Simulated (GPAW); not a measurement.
# Na2S (Fm-3m): changed settings of a GW run in GPAW

A base run on Na2S (Fm-3m), then changed inputs.

Calculated with GPAW 26.7.0; PBE and many-body steps on it, plane waves.

The database entry behind the starting cell differs from later determinations by our own check (about 0.15 % long), so it need not match the best structure at ambient conditions.

### Step 1. The starting structure

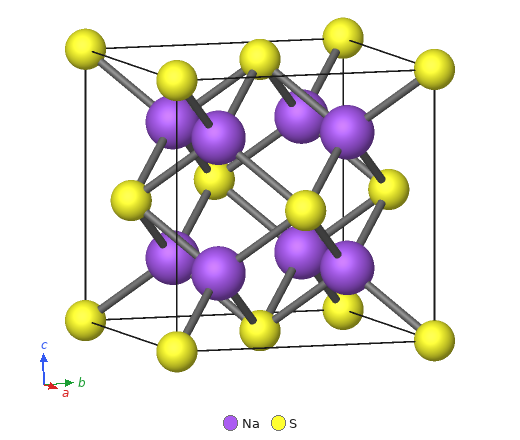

Start, viewed slightly off an axis; sodium purple, sulfur yellow. This picture shows the conventional cell, with its axes. Some periodic images of atoms are drawn too.

Coordinates:

```cif
data_structure
_symmetry_space_group_name_H-M 'Fm-3m'
_symmetry_Int_Tables_number 225
_cell_length_a 6.5470
_cell_length_b 6.5470
_cell_length_c 6.5470
_cell_angle_alpha 90.000
_cell_angle_beta 90.000
_cell_angle_gamma 90.000
_cell_volume 280.63
loop_
_atom_site_label
_atom_site_type_symbol
_atom_site_symmetry_multiplicity
_atom_site_Wyckoff_symbol
_atom_site_fract_x
_atom_site_fract_y
_atom_site_fract_z
_atom_site_occupancy
Na1 Na 8 c 0.25000 0.75000 0.75000 1
S1 S 4 a 0.00000 0.00000 0.00000 1
```

The cell and positions come from the Crystallography Open Database and are kept as given unless a step says otherwise.

### Step 2. Base

This step: GPAW 26.7.0; G0W0 on PBE, plane waves, PAW.

G0W0 replaces the xc potential by the self-energy, built once from these orbitals. Only a window of levels is corrected, while the sums run over the empty bands that the input names.

File run.py:

```python
import json
import numpy as np
from gpaw.mpi import world
from gpaw.response.g0w0 import G0W0

gw = G0W0('full.gpw',
    filename='gw',
    kpts=[0],
    bands=(8, 12),
    ecut=80,
    nbands=113,
    integrate_gamma='WS',
    ppa=True)
gw.calculate()
res = {mode: {k: v for k, v in r.items() if k != 'sigma_eskwn'}
       for mode, r in gw.all_results.items()}

if world.rank == 0:
    with open('result.json', 'w') as f:
        json.dump(res, f, default=lambda x: x.tolist())
```

Command:

```bash
> mpirun -n 4 gpaw python run.py
```

Numbers of over 12 decimals in the logs are rounded to 6 here.

The program printed:

```text
Using integrator: PointIntegrator
FrequencyGridDescriptor(from 0.000+0.000j to 0.000+27.211j eV, 2 points)
Nonperiodic BCs:  [False False False]
Using integrator: PointIntegrator
FrequencyGridDescriptor(from 0.000+0.000j to 0.000+27.211j eV, 2 points)
Nonperiodic BCs:  [False False False]
  ___  _ _ _
 |   || | | |
 | | || | | |
 |__ ||_____|
 |___|

BZ k-points: Symmetries present (total): 48

  [... matrices ...]
64 k-points: 4 x 4 x 4 Monkhorst-Pack grid + [1/8,1/8,1/8]
8 k-points in the irreducible part of the Brillouin zone
       k-points in crystal coordinates                weights
   0:     0.00000000    0.00000000    0.00000000          1/64
   1:     0.25000000    0.25000000    0.00000000          6/64
   2:     0.25000000    0.25000000    0.25000000          8/64
   3:     0.50000000    0.25000000   -0.25000000          6/64
   4:     0.50000000    0.25000000    0.25000000         12/64
   5:     0.50000000    0.50000000    0.00000000          3/64
   6:     0.50000000    0.50000000    0.25000000         24/64
   7:     0.50000000    0.50000000    0.50000000          4/64

Distributing spins, k-points and bands (1 x 1 x 4) over 4 processes
Number of blocks: 1

Quasi particle states:
k-points (IBZ indices): [0]
Band range: (8, 12)
  [... matrices ...]
Computational parameters:
Plane wave cut-off: 80 eV
Number of bands: 113
Coulomb cutoff: None
Broadening: 0.1 eV

fxc modes: GW
Kernel: RPA
Using Godby-Needs plasmon-pole approximation:
  Fitting energy: i*E0, E0 = 1.000 Hartree
Summing all q:

Calculating screened Coulomb potential
No Coulomb truncation
FrequencyGridDescriptor(from 0.000+0.000j to 0.000+27.211j eV, 2 points)
Removing empty qpoint cache files...

Calculating chi0 body with:
    Ground state adapter containing:
    Number of spins: 1
    Number of kpoints: 64
    Number of irreducible kpoints: 8
    Number of completely occupied states: 10
    Number of partially occupied states: 10
    Occupied states memory: 2.109375 M / cpu

    Linear response parametrization:
    q_c: [0.0, 0.0, 0.0]
    Number of frequency points: 2
    Planewave cutoff: 80.0
    Number of bands: 113
    Number of planewaves: 113
    Broadening (eta): 1e-06
    comm.size: 4
    kncomm.size: 4
    blockcomm.size: 1

    Memory estimate of potentially large arrays:
        chi0_wGG: 0.389679 M / cpu
Integrating chi0 body.

Symmetries of q_c:
    Direct symmetries (Uq -> q): 48
    Indirect symmetries (TUq -> q): 0
In total 48 allowed symmetries.

  [... matrices ...]
8 groups of equivalent kpoints. 87.5% reduction.

Integral kind: response function
Integrating chi0 head and wings.

Symmetries of q_c:
    Direct symmetries (Uq -> q): 48
    Indirect symmetries (TUq -> q): 0
In total 48 allowed symmetries.

  [... matrices ...]
8 groups of equivalent kpoints. 87.5% reduction.

Integral kind: response function wings

Calculating chi0 body with:
    Ground state adapter containing:
    Number of spins: 1
    Number of kpoints: 64
    Number of irreducible kpoints: 8
    Number of completely occupied states: 10
    Number of partially occupied states: 10
    Occupied states memory: 2.109375 M / cpu

    Linear response parametrization:
[... the further q-points ...]

Results:
f:      Occupation numbers
eps:     KS-eigenvalues [eV]
vxc:     KS vxc [eV]
exx:     Exact exchange [eV]
sigma:   Self-energies [eV]
dsigma:  Self-energy derivatives
Z:       Renormalization factors
qp:      QP-energies [eV]

k-point 0 (0): (0.000, 0.000, 0.000)                GW
band       f     eps     vxc     exx   sigma  dsigma       Z      qp
                                                                   GW
   8   1.000   0.267 -13.995 -17.273   1.852  -0.286   0.778  -0.841
   9   1.000   0.267 -13.995 -17.273   1.852  -0.286   0.778  -0.841
  10   0.000   2.757  -8.303  -4.961  -2.838  -0.200   0.834   3.177
  11   0.000   7.994  -9.177  -4.697  -3.424  -0.207   0.829   8.868
```

Run time: 19 s. Hardware: 4 MPI ranks of Arm Neoverse V2, shared host; peak memory 1.1 GiB.

Numbers from this step:

* G0W0 gap on the points computed: 4.019 eV
* least direct G0W0 gap on the computed points: 4.019 eV
* Z at the valence top: 0.7776
* Z at the conduction bottom: 0.8335
* starting gap on the mesh: 2.490 eV
* k of the valence top: 0, 0, 0
* k of the conduction bottom: 0, 0, 0

The gap on the mesh goes from 2.49 eV to 4.02 eV, a correction of +1.53 eV.

### Step 3. Wider window of levels

run.py, as its differences from that of step 2:

```diff
@@ -8,3 +8,3 @@
     kpts=[0],
-    bands=(8, 12),
+    bands=(4, 14),
     ecut=80,
```

Command:

```bash
> mpirun -n 4 gpaw python run.py
```

The program printed:

```text
Using integrator: PointIntegrator
FrequencyGridDescriptor(from 0.000+0.000j to 0.000+27.211j eV, 2 points)
Nonperiodic BCs:  [False False False]
Using integrator: PointIntegrator
FrequencyGridDescriptor(from 0.000+0.000j to 0.000+27.211j eV, 2 points)
Nonperiodic BCs:  [False False False]
  ___  _ _ _
 |   || | | |
 | | || | | |
 |__ ||_____|
 |___|

BZ k-points: Symmetries present (total): 48

  [... matrices ...]
64 k-points: 4 x 4 x 4 Monkhorst-Pack grid + [1/8,1/8,1/8]
8 k-points in the irreducible part of the Brillouin zone
       k-points in crystal coordinates                weights
   0:     0.00000000    0.00000000    0.00000000          1/64
   1:     0.25000000    0.25000000    0.00000000          6/64
   2:     0.25000000    0.25000000    0.25000000          8/64
[...]
6:     0.50000000    0.50000000    0.25000000         24/64
   7:     0.50000000    0.50000000    0.50000000          4/64

Distributing spins, k-points and bands (1 x 1 x 10) over 4 processes
Number of blocks: 1

Quasi particle states:
k-points (IBZ indices): [0]
Band range: (4, 14)
  [... matrices ...]
Computational parameters:
Plane wave cut-off: 80 eV
Number of bands: 113
Coulomb cutoff: None
Broadening: 0.1 eV

fxc modes: GW
Kernel: RPA
Using Godby-Needs plasmon-pole approximation:
  Fitting energy: i*E0, E0 = 1.000 Hartree
Summing all q:

Calculating screened Coulomb potential
No Coulomb truncation
FrequencyGridDescriptor(from 0.000+0.000j to 0.000+27.211j eV, 2 points)
Removing empty qpoint cache files...

Calculating chi0 body with:
    Ground state adapter containing:
    Number of spins: 1
    Number of kpoints: 64
    Number of irreducible kpoints: 8
    Number of completely occupied states: 10
    Number of partially occupied states: 10
    Occupied states memory: 2.109375 M / cpu

    Linear response parametrization:
    q_c: [0.0, 0.0, 0.0]
    Number of frequency points: 2
    Planewave cutoff: 80.0
    Number of bands: 113
    Number of planewaves: 113
    Broadening (eta): 1e-06
    comm.size: 4
    kncomm.size: 4
    blockcomm.size: 1

    Memory estimate of potentially large arrays:
        chi0_wGG: 0.389679 M / cpu
Integrating chi0 body.

Symmetries of q_c:
    Direct symmetries (Uq -> q): 48
    Indirect symmetries (TUq -> q): 0
In total 48 allowed symmetries.

  [... matrices ...]
8 groups of equivalent kpoints. 87.5% reduction.

Integral kind: response function
Integrating chi0 head and wings.

Symmetries of q_c:
    Direct symmetries (Uq -> q): 48
    Indirect symmetries (TUq -> q): 0
In total 48 allowed symmetries.

  [... matrices ...]
8 groups of equivalent kpoints. 87.5% reduction.

Integral kind: response function wings

Calculating chi0 body with:
    Ground state adapter containing:
    Number of spins: 1
    Number of kpoints: 64
    Number of irreducible kpoints: 8
    Number of completely occupied states: 10
    Number of partially occupied states: 10
    Occupied states memory: 2.109375 M / cpu

    Linear response parametrization:
[... the further q-points ...]

Results:
f:      Occupation numbers
eps:     KS-eigenvalues [eV]
vxc:     KS vxc [eV]
exx:     Exact exchange [eV]
sigma:   Self-energies [eV]
dsigma:  Self-energy derivatives
Z:       Renormalization factors
qp:      QP-energies [eV]

k-point 0 (0): (0.000, 0.000, 0.000)                GW
band       f     eps     vxc     exx   sigma  dsigma       Z      qp
                                                                   GW
   4   1.000 -21.917 -32.225 -45.229   5.125  -0.251   0.799 -28.214
   5   1.000 -21.917 -32.225 -45.229   5.125  -0.251   0.799 -28.214
   6   1.000  -9.869 -15.696 -23.427   7.050  -1.081   0.480 -10.197
[...]
12   0.000   7.994  -9.177  -4.697  -3.424  -0.207   0.829   8.868
  13   0.000   7.994  -9.177  -4.697  -3.424  -0.207   0.829   8.868
```

Elapsed: 25 s, on 4 MPI ranks; peak memory 1.1 GiB; 1.7 min of CPU time.

This step gave:

```yaml
g0w0_gap_on_the_points_computed: 4.019 eV
least_direct_g0w0_gap_on_the_computed_points: 4.019 eV
z_at_the_valence_top: 0.7776
z_at_the_conduction_bottom: 0.8335
starting_gap_on_the_mesh: 2.490 eV
k_of_the_valence_top: 0, 0, 0
k_of_the_conduction_bottom: 0, 0, 0
```

Against G0W0 in GPAW (4×4×4 mesh, 113 bands, screening to 80 eV, Godby-Needs plasmon pole), the gap moves by −0.0001 eV.

### Step 4. Low response cutoff

run.py, as its differences from that of step 3:

```diff
@@ -8,4 +8,4 @@
     kpts=[0],
-    bands=(4, 14),
-    ecut=80,
+    bands=(8, 12),
+    ecut=10,
     nbands=113,
```

Command:

```bash
> mpirun -n 4 gpaw python run.py
```

The program printed:

```text
Using integrator: PointIntegrator
FrequencyGridDescriptor(from 0.000+0.000j to 0.000+27.211j eV, 2 points)
Nonperiodic BCs:  [False False False]
Using integrator: PointIntegrator
FrequencyGridDescriptor(from 0.000+0.000j to 0.000+27.211j eV, 2 points)
Nonperiodic BCs:  [False False False]
  ___  _ _ _
 |   || | | |
 | | || | | |
 |__ ||_____|
 |___|

BZ k-points: Symmetries present (total): 48

  [... matrices ...]
64 k-points: 4 x 4 x 4 Monkhorst-Pack grid + [1/8,1/8,1/8]
8 k-points in the irreducible part of the Brillouin zone
       k-points in crystal coordinates                weights
   0:     0.00000000    0.00000000    0.00000000          1/64
   1:     0.25000000    0.25000000    0.00000000          6/64
   2:     0.25000000    0.25000000    0.25000000          8/64
[...]
6:     0.50000000    0.50000000    0.25000000         24/64
   7:     0.50000000    0.50000000    0.50000000          4/64

Distributing spins, k-points and bands (1 x 1 x 4) over 4 processes
Number of blocks: 1

Quasi particle states:
k-points (IBZ indices): [0]
Band range: (8, 12)
  [... matrices ...]
Computational parameters:
Plane wave cut-off: 10 eV
Number of bands: 113
Coulomb cutoff: None
Broadening: 0.1 eV

fxc modes: GW
Kernel: RPA
Using Godby-Needs plasmon-pole approximation:
  Fitting energy: i*E0, E0 = 1.000 Hartree
Summing all q:

Calculating screened Coulomb potential
No Coulomb truncation
FrequencyGridDescriptor(from 0.000+0.000j to 0.000+27.211j eV, 2 points)
Removing empty qpoint cache files...

Calculating chi0 body with:
    Ground state adapter containing:
    Number of spins: 1
    Number of kpoints: 64
    Number of irreducible kpoints: 8
    Number of completely occupied states: 10
    Number of partially occupied states: 10
    Occupied states memory: 2.109375 M / cpu

    Linear response parametrization:
    q_c: [0.0, 0.0, 0.0]
    Number of frequency points: 2
    Planewave cutoff: 10.0
    Number of bands: 113
    Number of planewaves: 1
    Broadening (eta): 1e-06
    comm.size: 4
    kncomm.size: 4
    blockcomm.size: 1

    Memory estimate of potentially large arrays:
        chi0_wGG: 3.0517578125e-05 M / cpu
Integrating chi0 body.

Symmetries of q_c:
    Direct symmetries (Uq -> q): 48
    Indirect symmetries (TUq -> q): 0
In total 48 allowed symmetries.

  [... matrices ...]
8 groups of equivalent kpoints. 87.5% reduction.

Integral kind: response function
Integrating chi0 head and wings.

Symmetries of q_c:
    Direct symmetries (Uq -> q): 48
    Indirect symmetries (TUq -> q): 0
In total 48 allowed symmetries.

  [... matrices ...]
8 groups of equivalent kpoints. 87.5% reduction.

Integral kind: response function wings

Calculating chi0 body with:
    Ground state adapter containing:
    Number of spins: 1
    Number of kpoints: 64
    Number of irreducible kpoints: 8
    Number of completely occupied states: 10
    Number of partially occupied states: 10
    Occupied states memory: 2.109375 M / cpu

    Linear response parametrization:
[... the further q-points ...]

Results:
f:      Occupation numbers
eps:     KS-eigenvalues [eV]
vxc:     KS vxc [eV]
exx:     Exact exchange [eV]
sigma:   Self-energies [eV]
dsigma:  Self-energy derivatives
Z:       Renormalization factors
qp:      QP-energies [eV]

k-point 0 (0): (0.000, 0.000, 0.000)                GW
band       f     eps     vxc     exx   sigma  dsigma       Z      qp
                                                                   GW
   8   1.000   0.267 -13.995 -17.273   2.351  -0.221   0.819  -0.492
   9   1.000   0.267 -13.995 -17.273   2.351  -0.221   0.819  -0.492
  10   0.000   2.757  -8.303  -4.961  -2.713  -0.194   0.838   3.284
  11   0.000   7.994  -9.177  -4.697  -3.132  -0.195   0.837   9.122
```

Run time: 16 s. Hardware: 4 MPI ranks; peak memory 1.1 GiB.

Numbers from this step:

| Property | Result |
| --- | --- |
| G0W0 gap on the points computed | 3.776 eV |
| least direct G0W0 gap on the computed points | 3.776 eV |
| Z at the valence top | 0.8191 |
| Z at the conduction bottom | 0.8377 |
| starting gap on the mesh | 2.490 eV |
| k of the valence top | 0, 0, 0 |
| k of the conduction bottom | 0, 0, 0 |

### Step 5. Fewer bands

run.py, as its differences from that of step 4:

```diff
@@ -9,4 +9,4 @@
     bands=(8, 12),
-    ecut=10,
-    nbands=113,
+    ecut=80,
+    nbands=20,
     integrate_gamma='WS',
```

Command:

```bash
> mpirun -n 4 gpaw python run.py
```

The program printed:

```text
Using integrator: PointIntegrator
FrequencyGridDescriptor(from 0.000+0.000j to 0.000+27.211j eV, 2 points)
Nonperiodic BCs:  [False False False]
Using integrator: PointIntegrator
FrequencyGridDescriptor(from 0.000+0.000j to 0.000+27.211j eV, 2 points)
Nonperiodic BCs:  [False False False]
  ___  _ _ _
 |   || | | |
 | | || | | |
 |__ ||_____|
 |___|

BZ k-points: Symmetries present (total): 48

  [... matrices ...]
64 k-points: 4 x 4 x 4 Monkhorst-Pack grid + [1/8,1/8,1/8]
8 k-points in the irreducible part of the Brillouin zone
       k-points in crystal coordinates                weights
   0:     0.00000000    0.00000000    0.00000000          1/64
   1:     0.25000000    0.25000000    0.00000000          6/64
   2:     0.25000000    0.25000000    0.25000000          8/64
[...]
6:     0.50000000    0.50000000    0.25000000         24/64
   7:     0.50000000    0.50000000    0.50000000          4/64

Distributing spins, k-points and bands (1 x 1 x 4) over 4 processes
Number of blocks: 1

Quasi particle states:
k-points (IBZ indices): [0]
Band range: (8, 12)
  [... matrices ...]
Computational parameters:
Plane wave cut-off: 80 eV
Number of bands: 20
Coulomb cutoff: None
Broadening: 0.1 eV

fxc modes: GW
Kernel: RPA
Using Godby-Needs plasmon-pole approximation:
  Fitting energy: i*E0, E0 = 1.000 Hartree
Summing all q:

Calculating screened Coulomb potential
No Coulomb truncation
FrequencyGridDescriptor(from 0.000+0.000j to 0.000+27.211j eV, 2 points)
Removing empty qpoint cache files...

Calculating chi0 body with:
    Ground state adapter containing:
    Number of spins: 1
    Number of kpoints: 64
    Number of irreducible kpoints: 8
    Number of completely occupied states: 10
    Number of partially occupied states: 10
    Occupied states memory: 2.109375 M / cpu

    Linear response parametrization:
    q_c: [0.0, 0.0, 0.0]
    Number of frequency points: 2
    Planewave cutoff: 80.0
    Number of bands: 20
    Number of planewaves: 113
    Broadening (eta): 1e-06
    comm.size: 4
    kncomm.size: 4
    blockcomm.size: 1

    Memory estimate of potentially large arrays:
        chi0_wGG: 0.389679 M / cpu
Integrating chi0 body.

Symmetries of q_c:
    Direct symmetries (Uq -> q): 48
    Indirect symmetries (TUq -> q): 0
In total 48 allowed symmetries.

  [... matrices ...]
8 groups of equivalent kpoints. 87.5% reduction.

Integral kind: response function
Integrating chi0 head and wings.

Symmetries of q_c:
    Direct symmetries (Uq -> q): 48
    Indirect symmetries (TUq -> q): 0
In total 48 allowed symmetries.

  [... matrices ...]
8 groups of equivalent kpoints. 87.5% reduction.

Integral kind: response function wings

Calculating chi0 body with:
    Ground state adapter containing:
    Number of spins: 1
    Number of kpoints: 64
    Number of irreducible kpoints: 8
    Number of completely occupied states: 10
    Number of partially occupied states: 10
    Occupied states memory: 2.109375 M / cpu

    Linear response parametrization:
[... the further q-points ...]

Results:
f:      Occupation numbers
eps:     KS-eigenvalues [eV]
vxc:     KS vxc [eV]
exx:     Exact exchange [eV]
sigma:   Self-energies [eV]
dsigma:  Self-energy derivatives
Z:       Renormalization factors
qp:      QP-energies [eV]

k-point 0 (0): (0.000, 0.000, 0.000)                GW
band       f     eps     vxc     exx   sigma  dsigma       Z      qp
                                                                   GW
   8   1.000   0.267 -13.995 -17.273   2.786  -0.285   0.779  -0.116
   9   1.000   0.267 -13.995 -17.273   2.787  -0.284   0.779  -0.115
  10   0.000   2.757  -8.303  -4.961  -2.158  -0.198   0.835   3.746
  11   0.000   7.994  -9.177  -4.697  -2.256  -0.206   0.829   9.837
```

It took 6.4 s on 4 MPI ranks; peak memory 1.1 GiB; 25 s of CPU time.

Numbers from this step:

```yaml
g0w0_gap_on_the_points_computed: 3.860 eV
least_direct_g0w0_gap_on_the_computed_points: 3.860 eV
z_at_the_valence_top: 0.7785
z_at_the_conduction_bottom: 0.8347
starting_gap_on_the_mesh: 2.490 eV
k_of_the_valence_top: 0, 0, 0
k_of_the_conduction_bottom: 0, 0, 0
```

(Continued in part 2 of 2.)

[Paths, hosts, dates, memory and timing lines, banners, echoed tables and standing remarks are left out of the program output.]

[Logs are printed without paths, hosts, clocks, repeated set-up lines and the standing remarks that a program may print on its own settings, such as how far it seeks lower states.]

[Runs of the session that timed out or met a known fault of the program may be left out.]

[Hosts, paths, dates, database ids (printed as entryN), source tags and the programs' standing remarks are cut or masked in the printed files.]
